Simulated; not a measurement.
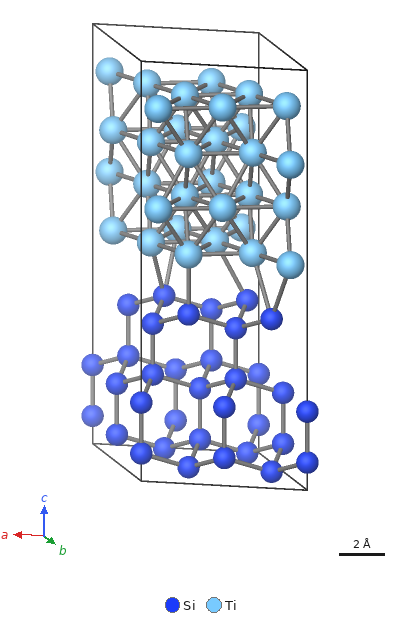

*The input geometry (ball-and-stick view of the cell of the calculation, seen at an oblique angle).*

## Ti7Si6: geometry relaxation (part 1 of 5)

System: Ti7Si6 (interface cell, 52 atoms in the cell).
Method: DFT PBE, scalar-relativistic, plane waves, PAW, no spin polarisation.

The structure derives from an entry of the Crystallography Open Database. It belongs to a series of runs on one base structure; here: film shifted by (0.5, 0.5) in the plane.

**Input**
```yaml
crystal:
  lattice:
    - [7.7354122101, 0.0, 0.0]
    - [-3.8677061051, 6.6990634827, 0.0]
    - [0.0, 0.0, 19.5420923748]
  atoms:
    - { symbol: Si, position: [0.1666666667, 0.3333333333, 0.0255857966] }
    - { symbol: Si, position: [0.6666666667, 0.3333333333, 0.0255857966] }
    - { symbol: Si, position: [0.1666666667, 0.8333333333, 0.0255857966] }
    - { symbol: Si, position: [0.6666666667, 0.8333333333, 0.0255857966] }
    - { symbol: Si, position: [0.0, 0.5, 0.0659853703] }
    - { symbol: Si, position: [0.5, 0.5, 0.0659853703] }
    - { symbol: Si, position: [0.0, 1.0, 0.0659853703] }
    - { symbol: Si, position: [0.5, 1.0, 0.0659853703] }
    - { symbol: Si, position: [0.0, 0.5, 0.1871840917] }
    - { symbol: Si, position: [0.5, 0.5, 0.1871840917] }
    - { symbol: Si, position: [0.0, 1.0, 0.1871840917] }
    - { symbol: Si, position: [0.5, 1.0, 0.1871840917] }
    - { symbol: Si, position: [-0.1666666667, 0.6666666667, 0.2275836655] }
    - { symbol: Si, position: [0.3333333333, 0.6666666667, 0.2275836655] }
    - { symbol: Si, position: [-0.1666666667, 1.1666666667, 0.2275836655] }
    - { symbol: Si, position: [0.3333333333, 1.1666666667, 0.2275836655] }
    - { symbol: Si, position: [-0.1666666667, 0.6666666667, 0.3487823868] }
    - { symbol: Si, position: [0.3333333333, 0.6666666667, 0.3487823868] }
    - { symbol: Si, position: [-0.1666666667, 1.1666666667, 0.3487823868] }
    - { symbol: Si, position: [0.3333333333, 1.1666666667, 0.3487823868] }
    - { symbol: Si, position: [-0.3333333333, 0.8333333333, 0.3891819606] }
    - { symbol: Si, position: [0.1666666667, 0.8333333333, 0.3891819606] }
    - { symbol: Si, position: [-0.3333333333, 1.3333333333, 0.3891819606] }
    - { symbol: Si, position: [0.1666666667, 1.3333333333, 0.3891819606] }
    - { symbol: Ti, position: [0.6666666667, 1.8333333333, 0.5319507054] }
    - { symbol: Ti, position: [1.0952380952, 1.9761904762, 0.5319507054] }
    - { symbol: Ti, position: [0.8095238095, 1.5476190476, 0.5319507054] }
    - { symbol: Ti, position: [1.2380952381, 1.6904761905, 0.5319507054] }
    - { symbol: Ti, position: [1.5238095238, 2.119047619, 0.5319507054] }
    - { symbol: Ti, position: [0.9523809524, 2.2619047619, 0.5319507054] }
    - { symbol: Ti, position: [1.380952381, 1.4047619048, 0.5319507054] }
    - { symbol: Ti, position: [0.9047619048, 2.0238095238, 0.6514647338] }
    - { symbol: Ti, position: [1.3333333333, 2.1666666667, 0.6514647338] }
    - { symbol: Ti, position: [1.0476190476, 1.7380952381, 0.6514647338] }
    - { symbol: Ti, position: [1.4761904762, 1.880952381, 0.6514647338] }
    - { symbol: Ti, position: [0.7619047619, 2.3095238095, 0.6514647338] }
    - { symbol: Ti, position: [1.1904761905, 1.4523809524, 0.6514647338] }
    - { symbol: Ti, position: [0.619047619, 1.5952380952, 0.6514647338] }
    - { symbol: Ti, position: [0.6666666667, 1.8333333333, 0.7709787623] }
    - { symbol: Ti, position: [1.0952380952, 1.9761904762, 0.7709787623] }
    - { symbol: Ti, position: [0.8095238095, 1.5476190476, 0.7709787623] }
    - { symbol: Ti, position: [1.2380952381, 1.6904761905, 0.7709787623] }
    - { symbol: Ti, position: [1.5238095238, 2.119047619, 0.7709787623] }
    - { symbol: Ti, position: [0.9523809524, 2.2619047619, 0.7709787623] }
    - { symbol: Ti, position: [1.380952381, 1.4047619048, 0.7709787623] }
    - { symbol: Ti, position: [0.9047619048, 2.0238095238, 0.8904927907] }
    - { symbol: Ti, position: [1.3333333333, 2.1666666667, 0.8904927907] }
    - { symbol: Ti, position: [1.0476190476, 1.7380952381, 0.8904927907] }
    - { symbol: Ti, position: [1.4761904762, 1.880952381, 0.8904927907] }
    - { symbol: Ti, position: [0.7619047619, 2.3095238095, 0.8904927907] }
    - { symbol: Ti, position: [1.1904761905, 1.4523809524, 0.8904927907] }
    - { symbol: Ti, position: [0.619047619, 1.5952380952, 0.8904927907] }
basis:
  ecutwfc: 420
kpoints:
  mp_grid: { grid: [6, 6, 2] }
hamiltonian:
  xc: pbe
scf:
  occupations: { method: gaussian, width: 0.1 }
output:
  forces: true
  stress: true
  eigenvalues: true
  populations: true
  write_density: true
  write_potential: true
  elf: true
  volumetric_format: npy
relax:
  adjacent_minimum: "off"
  f_tol: 0.02
  max_steps: 70
  cell: { fix: [a, b, gamma, alpha, beta], stress_tol: 0.15 }
```

Hardware: 8 threads of Intel Xeon (Sapphire Rapids), 32 GiB of memory available, shared host.

Launched with:
```bash
dft run input.yaml --threads 8 --pin off --max-ram 20480MiB --backend cpu --events-out ev --progress --plain --runs-dir out
```

**What the program printed**
```
Engine: dft, x86_64-unknown-linux-gnu
Pseudopotentials: kind: paw
Pseudopotential: Si, paw, valence charge 4, recommended cutoff 420 eV (normal), Si.paw
Pseudopotential: Ti, paw, valence charge 12, recommended cutoff 420 eV (normal), Ti.paw
Functional definition: PBE
  parameter kappa = 0.804
  parameter beta = 0.06672455060314922
  exchange = pbe_x(kappa = kappa, mu = beta*pi^2/3)
  correlation = pbe_c(beta = beta)
Crystal: 52 atoms, lattice volume = 1012.672 Å³
Basis set: ecut = 420 eV, 19799 PW (Γ), exchange–correlation on 108×108×270 points (8 copies of the dense FFT grid, shifted against one another)
Bands: 268, of which v1, the nominal top of the filled ones, is band 216 counted from 1 (215 counted from 0)
Symmetry: 3 space group operations
Space group: P3 (ITA 143), of the structure as read, at distance tolerance 1.0e-4 Å
k-points: 16 of 72 (time reversal used)
Non-local potential: Si, projectors of the file, l = 0: 2, l = 1: 2, l = 2: 2
Non-local potential: Ti, projectors of the file, l = 0: 3, l = 1: 2, l = 2: 3, l = 3: 1
PAW form: soft (Blöchl's): semilocal exchange-correlation on the pseudo side does not see the compensation charge
PAW one-centre angular grid: Si, 110 points (default); XC on 64 Gauss nodes
PAW one-centre angular grid: Ti, 590 points (default); XC on 64 Gauss nodes
Initial density: superposition of atomic densities (neutral atoms: chi_scale 0, normalization atom), corrected by the library's trained network
Initial wavefunctions: pseudopotential atomic-orbital guess
Functional: x = pbe(κ = 0.804, μ = 0.2195149727645171), c = pbe(β = 0.06672455060314922)
SCF iter   1: F=—  HF=-85243.197758 eV  |F-HF|=—  |Δ(HF+E_count)|=         —  Δρ=8.73e-3  dr2=1.06e1  ethr=1.77e-3  ⟨swp⟩=9.9  Hψ=21503  notcnv=0
preconditioner: auto → Kerker (q_TF=auto, 2.367 Å⁻¹)  [metal: Δε(μ)=0.008 eV  Ē_g=3.939 eV  σ=0.100 eV  W_gap=0.05  n_scr=212 (ndim 8)  ℏωp=16.8 eV  f_vac=0.000  D(μ)=56.38/eV (n_scr^D=534)]
SCF iter   2: F=—  HF=-85243.053692 eV  |F-HF|=—  |Δ(HF+E_count)|=   1.44e-1  Δρ=3.99e-3  dr2=3.15e0  ethr=1.77e-3  ⟨swp⟩=1.0  Hψ=4944  notcnv=0
SCF iter   3: F=—  HF=-85242.990473 eV  |F-HF|=—  |Δ(HF+E_count)|=   6.32e-2  Δρ=8.75e-4  dr2=3.13e-1  ethr=7.28e-4  ⟨swp⟩=1.0  Hψ=3918  notcnv=0  defer=2
SCF iter   4: F=—  HF=-85242.979007 eV  |F-HF|=—  |Δ(HF+E_count)|=   1.15e-2  Δρ=3.69e-4  dr2=4.32e-2  ethr=7.24e-5  ⟨swp⟩=1.3  Hψ=3943  notcnv=0  defer=6
SCF iter   5: F=—  HF=-85242.977652 eV  |F-HF|=—  |Δ(HF+E_count)|=   1.35e-3  Δρ=2.21e-4  dr2=4.98e-3  ethr=1.00e-5  ⟨swp⟩=2.0  Hψ=4155  notcnv=0  defer=8
SCF iter   6: F=—  HF=-85242.977536 eV  |F-HF|=—  |Δ(HF+E_count)|=   1.16e-4  Δρ=8.33e-5  dr2=4.66e-4  ethr=1.15e-6  ⟨swp⟩=2.0  Hψ=4627  notcnv=0  defer=9
SCF iter   7: F=—  HF=-85242.977495 eV  |F-HF|=—  |Δ(HF+E_count)|=   4.09e-5  Δρ=4.03e-5  dr2=1.27e-4  ethr=1.08e-7  ⟨swp⟩=2.0  Hψ=5433  notcnv=0  defer=9
SCF iter   8: F=—  HF=-85242.977528 eV  |F-HF|=—  |Δ(HF+E_count)|=   3.27e-5  Δρ=1.83e-5  dr2=1.60e-5  ethr=2.93e-8  ⟨swp⟩=2.0  Hψ=5285  notcnv=0  defer=9
SCF iter   9: F=—  HF=-85242.977811 eV  |F-HF|=—  |Δ(HF+E_count)|=   2.83e-4  Δρ=8.18e-6  dr2=3.59e-6  ethr=3.70e-9  ⟨swp⟩=2.0  Hψ=5882  notcnv=0  defer=57
SCF iter  10: F=—  HF=-85242.977811 eV  |F-HF|=—  |Δ(HF+E_count)|=   1.14e-7  Δρ=2.86e-6  dr2=2.09e-7  ethr=8.32e-10  ⟨swp⟩=2.0  Hψ=5201  notcnv=0  defer=57
SCF iter  11: F=-85242.977811 eV  HF=-85242.977811 eV  |F-HF|=2.80e-8  |Δ(HF+E_count)|=   4.49e-8  Δρ=1.14e-6  dr2=4.50e-8  ethr=2.31e-11  ⟨swp⟩=23.7  Hψ=30263  notcnv=0
SCF 1 converged in 11 iterations: F = -85242.977811 eV  dr2 = 4.50e-8
  greatest PAW one-centre occupation: 0.999 electrons in one spin orbital (limit 2), on the Ti atom at site 37 (counted from 0), in its partial waves of l = 0
relax step   1: F+E_penalty+E_count = -85242.97781092 eV  Δ(F+E_penalty+E_count) = +0.000e0 eV  max|allowed force component| = 1.444e0 eV/Å  Δτ_max = 0.0000 Å  P = -2.572 GPa  Ω = 1012.672 Å³  fix = [a, b, alpha, beta, gamma]  reactions: a -1.538, b -1.538 GPa  (11 SCF iters, dr2 threshold 1.00e-7 eV, accepted)
Crystal: 52 atoms, lattice volume = 971.690 Å³
Basis set: ecut = 420 eV, 18993 PW (Γ), exchange–correlation on 108×108×270 points (8 copies of the dense FFT grid, shifted against one another)
Initial density: handed on by an earlier stage of this run
Initial wavefunctions: those handed on with the density
SCF iter   1: F=—  HF=-85246.956502 eV  |F-HF|=—  |Δ(HF+E_count)|=         —  Δρ=1.46e-2  dr2=1.91e1  ethr=3.10e-3  ⟨swp⟩=9.9  Hψ=16903  notcnv=0
preconditioner: auto → Kerker (q_TF=auto, 2.384 Å⁻¹)  [metal: Δε(μ)=0.005 eV  Ē_g=3.978 eV  σ=0.100 eV  W_gap=0.03  n_scr=212 (ndim 8)  ℏωp=17.2 eV  f_vac=0.000  D(μ)=53.84/eV (n_scr^D=510)]
SCF iter   2: F=—  HF=-85246.356374 eV  |F-HF|=—  |Δ(HF+E_count)|=   6.00e-1  Δρ=7.70e-3  dr2=1.01e1  ethr=3.10e-3  ⟨swp⟩=1.0  Hψ=4944  notcnv=0
SCF iter   3: F=—  HF=-85245.895072 eV  |F-HF|=—  |Δ(HF+E_count)|=   4.61e-1  Δρ=2.13e-3  dr2=2.51e0  ethr=2.33e-3  ⟨swp⟩=1.0  Hψ=3932  notcnv=0  defer=5
SCF iter   4: F=—  HF=-85245.815385 eV  |F-HF|=—  |Δ(HF+E_count)|=   7.97e-2  Δρ=1.27e-3  dr2=1.41e-1  ethr=5.82e-4  ⟨swp⟩=1.5  Hψ=4966  notcnv=0  defer=355
SCF iter   5: F=—  HF=-85245.811375 eV  |F-HF|=—  |Δ(HF+E_count)|=   4.01e-3  Δρ=5.63e-4  dr2=2.06e-2  ethr=3.26e-5  ⟨swp⟩=2.0  Hψ=4467  notcnv=0  defer=355
SCF iter   6: F=—  HF=-85245.809889 eV  |F-HF|=—  |Δ(HF+E_count)|=   1.49e-3  Δρ=1.96e-4  dr2=2.89e-3  ethr=4.78e-6  ⟨swp⟩=2.0  Hψ=5315  notcnv=0  defer=355
SCF iter   7: F=—  HF=-85245.809621 eV  |F-HF|=—  |Δ(HF+E_count)|=   2.68e-4  Δρ=8.50e-5  dr2=3.67e-4  ethr=6.68e-7  ⟨swp⟩=2.0  Hψ=5599  notcnv=0  defer=355
SCF iter   8: F=—  HF=-85245.809593 eV  |F-HF|=—  |Δ(HF+E_count)|=   2.75e-5  Δρ=3.74e-5  dr2=4.57e-5  ethr=8.50e-8  ⟨swp⟩=2.0  Hψ=5608  notcnv=0  defer=354
SCF iter   9: F=-85245.809591 eV  HF=-85245.809593 eV  |F-HF|=1.64e-6  |Δ(HF+E_count)|=   3.15e-8  Δρ=1.42e-5  dr2=4.48e-6  ethr=1.20e-9  ⟨swp⟩=19.4  Hψ=39385  notcnv=0
SCF 2 converged in 9 iterations: F = -85245.809591 eV  dr2 = 4.48e-6
[... from here on the iterations of each SCF are left out, up to the last one ...]
relax step   2: F+E_penalty+E_count = -85245.80959146 eV  Δ(F+E_penalty+E_count) = -2.832e0 eV  max|allowed force component| = 6.678e-1 eV/Å  Δτ_max = 0.1947 Å  P = -0.404 GPa  Ω = 971.690 Å³  energy of the carried Pulay correction = +4.460e-3 eV  fix = [a, b, alpha, beta, gamma]  reactions: a -0.539, b -0.539 GPa  (9 SCF iters, dr2 threshold 5.20e-6 eV, accepted)
[... from here on the SCF iterations and repeated set-up lines of each step are left out, up to the last step ...]
SCF 3 converged in 9 iterations: F = -85246.535932 eV  dr2 = 2.07e-6
relax step   3: F+E_penalty+E_count = -85246.53593163 eV  Δ(F+E_penalty+E_count) = -7.263e-1 eV  max|allowed force component| = 5.831e-1 eV/Å  Δτ_max = 0.1946 Å  P = -0.175 GPa  Ω = 960.847 Å³  energy of the carried Pulay correction = +5.671e-3 eV  fix = [a, b, alpha, beta, gamma]  reactions: a -0.539, b -0.539 GPa  (9 SCF iters, dr2 threshold 5.20e-6 eV, accepted)
SCF 4 converged in 8 iterations: F = -85246.861463 eV  dr2 = 1.44e-6
relax step   4: F+E_penalty+E_count = -85246.86146337 eV  Δ(F+E_penalty+E_count) = -3.255e-1 eV  max|allowed force component| = 5.096e-1 eV/Å  Δτ_max = 0.2000 Å  P = -0.146 GPa  Ω = 955.363 Å³  energy of the carried Pulay correction = +6.289e-3 eV  fix = [a, b, alpha, beta, gamma]  reactions: a -0.348, b -0.348 GPa  (8 SCF iters, dr2 threshold 5.20e-6 eV, accepted)
SCF 5 converged in 8 iterations: F = -85247.105558 eV  dr2 = 7.83e-7
relax step   5: F+E_penalty+E_count = -85247.10555796 eV  Δ(F+E_penalty+E_count) = -2.441e-1 eV  max|allowed force component| = 4.600e-1 eV/Å  Δτ_max = 0.1943 Å  P = -0.159 GPa  Ω = 951.799 Å³  energy of the carried Pulay correction = +6.692e-3 eV  fix = [a, b, alpha, beta, gamma]  reactions: a -0.236, b -0.236 GPa  (8 SCF iters, dr2 threshold 5.20e-6 eV, accepted)
SCF 6 converged in 6 iterations: F = -85247.220623 eV  dr2 = 4.38e-6
relax step   6: F+E_penalty+E_count = -85247.22062277 eV  Δ(F+E_penalty+E_count) = -1.151e-1 eV  max|allowed force component| = 2.158e-1 eV/Å  Δτ_max = 0.2000 Å  P = -0.039 GPa  Ω = 949.061 Å³  energy of the carried Pulay correction = +7.003e-3 eV  fix = [a, b, alpha, beta, gamma]  reactions: a -0.133, b -0.133 GPa  (6 SCF iters, dr2 threshold 5.20e-6 eV, accepted)
SCF 7 converged in 7 iterations: F = -85247.251642 eV  dr2 = 1.78e-6
relax step   7: F+E_penalty+E_count = -85247.25164179 eV  Δ(F+E_penalty+E_count) = -3.102e-2 eV  max|allowed force component| = 2.690e-1 eV/Å  Δτ_max = 0.1946 Å  P = -0.159 GPa  Ω = 948.778 Å³  energy of the carried Pulay correction = +7.035e-3 eV  fix = [a, b, alpha, beta, gamma]  reactions: a -0.297, b -0.297 GPa  (7 SCF iters, dr2 threshold 2.91e-6 eV, accepted)
SCF 8 converged in 7 iterations: F = -85247.274161 eV  dr2 = 9.49e-7
relax step   8: F+E_penalty+E_count = -85247.27416107 eV  Δ(F+E_penalty+E_count) = -2.252e-2 eV  max|allowed force component| = 9.184e-2 eV/Å  Δτ_max = 0.0474 Å  P = -0.263 GPa  Ω = 950.231 Å³  energy of the carried Pulay correction = +6.870e-3 eV  fix = [a, b, alpha, beta, gamma]  reactions: a -0.417, b -0.417 GPa  (7 SCF iters, dr2 threshold 4.52e-6 eV, accepted)
SCF 9 converged in 8 iterations: F = -85247.278998 eV  dr2 = 1.12e-7
relax step   9: F+E_penalty+E_count = -85247.27899814 eV  Δ(F+E_penalty+E_count) = -4.837e-3 eV  max|allowed force component| = 8.834e-2 eV/Å  Δτ_max = 0.0437 Å  P = -0.257 GPa  Ω = 949.943 Å³  energy of the carried Pulay correction = +6.903e-3 eV  fix = [a, b, alpha, beta, gamma]  reactions: a -0.412, b -0.412 GPa  (8 SCF iters, dr2 threshold 5.27e-7 eV, accepted)
SCF 10 converged in 7 iterations: F = -85247.285416 eV  dr2 = 3.03e-7
relax step  10: F+E_penalty+E_count = -85247.28541556 eV  Δ(F+E_penalty+E_count) = -6.417e-3 eV  max|allowed force component| = 1.913e-2 eV/Å  Δτ_max = 0.0170 Å  P = -0.309 GPa  Ω = 950.781 Å³  energy of the carried Pulay correction = +6.808e-3 eV  fix = [a, b, alpha, beta, gamma]  reactions: a -0.458, b -0.458 GPa  (7 SCF iters, dr2 threshold 4.88e-7 eV, accepted)
Basis set: ecut = 420 eV, 18523 PW (Γ), exchange–correlation on 108×108×250 points (8 copies of the dense FFT grid, shifted against one another)
Initial wavefunctions: pseudopotential atomic-orbital guess (no wavefunctions were taken with the density)
iter 1 solved again at ethr=9.98e-7 eV; its pass at ethr=3.10e-3 eV (dr2=4.31e-3 eV) is discarded
SCF iter   1: F=—  HF=-85247.278958 eV  |F-HF|=—  |Δ(HF+E_count)|=         —  Δρ=8.11e-5  dr2=8.06e-6  ethr=9.98e-7  ⟨swp⟩=3.6  Hψ=31156  notcnv=0
eigensolver tolerance schedule: the retry pair's looser diagonalisation over-reported the residual by 534.14 of it (diagonalisation noise at 0.21 of the residual, at the tolerance the schedule requests for it); recorded, not acted on — ethr = c·dr2/N_el stays at c = 1.0e-1
preconditioner: auto → Kerker (q_TF=auto, 2.392 Å⁻¹)  [metal: Δε(μ)=0.007 eV  Ē_g=4.265 eV  σ=0.100 eV  W_gap=0.04  n_scr=210 (ndim 8)  ℏωp=17.4 eV  f_vac=0.000  D(μ)=44.57/eV (n_scr^D=424)]
SCF iter   2: F=—  HF=-85247.278554 eV  |F-HF|=—  |Δ(HF+E_count)|=   4.03e-4  Δρ=4.21e-5  dr2=2.67e-6  ethr=1.87e-9  ⟨swp⟩=3.1  Hψ=9124  notcnv=0
SCF iter   3: F=—  HF=-85247.278560 eV  |F-HF|=—  |Δ(HF+E_count)|=   5.27e-6  Δρ=5.43e-6  dr2=1.84e-7  ethr=6.19e-10  ⟨swp⟩=2.0  Hψ=7308  notcnv=0
SCF iter   4: F=—  HF=-85247.278560 eV  |F-HF|=—  |Δ(HF+E_count)|=   1.06e-7  Δρ=8.82e-7  dr2=3.96e-8  ethr=4.27e-11  ⟨swp⟩=2.4  Hψ=7395  notcnv=0
SCF iter   5: F=—  HF=-85247.278560 eV  |F-HF|=—  |Δ(HF+E_count)|=  5.82e-10  Δρ=3.32e-7  dr2=1.65e-8  ethr=9.16e-12  ⟨swp⟩=1.1  Hψ=4289  notcnv=0
SCF iter   6: F=-85247.278560 eV  HF=-85247.278560 eV  |F-HF|=3.46e-9  |Δ(HF+E_count)|=  5.53e-10  Δρ=2.33e-7  dr2=3.92e-9  ethr=1.08e-12  ⟨swp⟩=12.9  Hψ=22516  notcnv=0
SCF 11 converged in 6 iterations: F = -85247.278560 eV  dr2 = 3.92e-9
relax step  11: F+E_penalty+E_count = -85247.27855973 eV  Δ(F+E_penalty+E_count) = +6.856e-3 eV  max|allowed force component| = 1.909e-2 eV/Å  Δτ_max = 0.0000 Å  P = -0.308 GPa  Ω = 950.781 Å³  fix = [a, b, alpha, beta, gamma]  reactions: a -0.456, b -0.456 GPa  stress off target by 9.84e-3 GPa on what of the cell is left free  SCF on the basis re-selected at this cell (its energy is not comparable with the rows above)  (6 SCF iters)
```

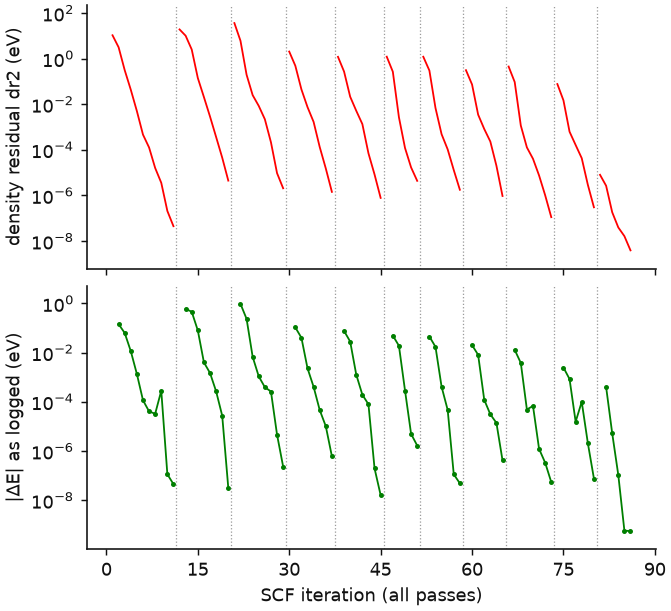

*Convergence of the self-consistent field: density residual dr2 and size of the energy change against the SCF iteration. The dotted lines part the SCF passes of the relaxation: geometry steps, rejected trials and re-solves on a re-selected basis.*

The 11 passes take 6 to 11 iterations each, 86 in all.

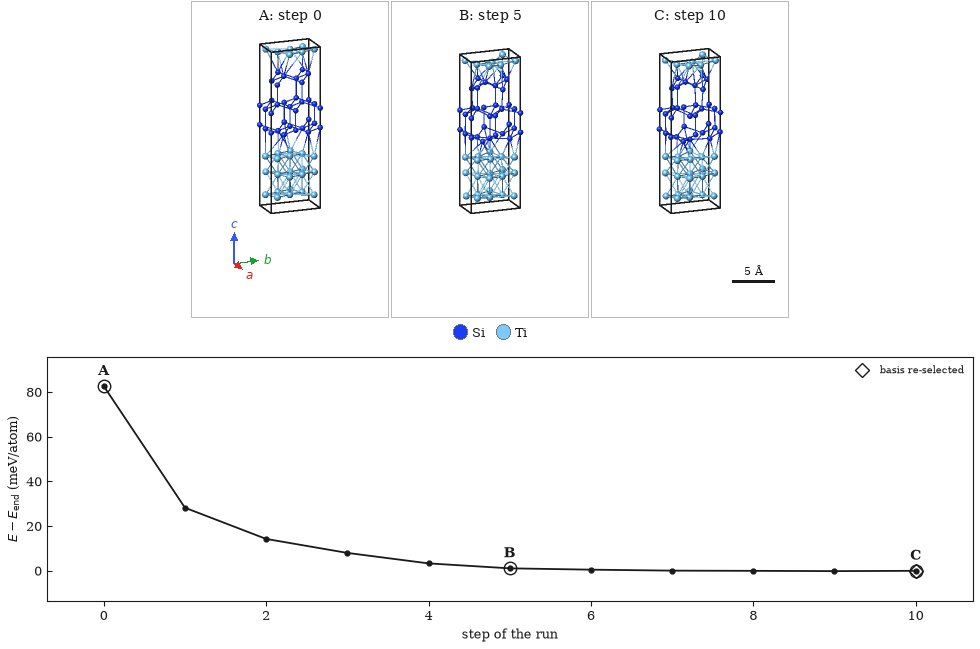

*Frames of the relaxation (ball-and-stick view of the cell of the calculation (origin shifted), seen slightly off an axis) above the curves, on which the letters mark them (the first geometry is step 0 here and step 1 in the log).*

The PBE cell relaxation behind this (52 atoms in its input) took 14 min of wall time on 8 threads of Intel Xeon Platinum 8488C (Sapphire Rapids). The machine was shared with other jobs. The program was a development build.
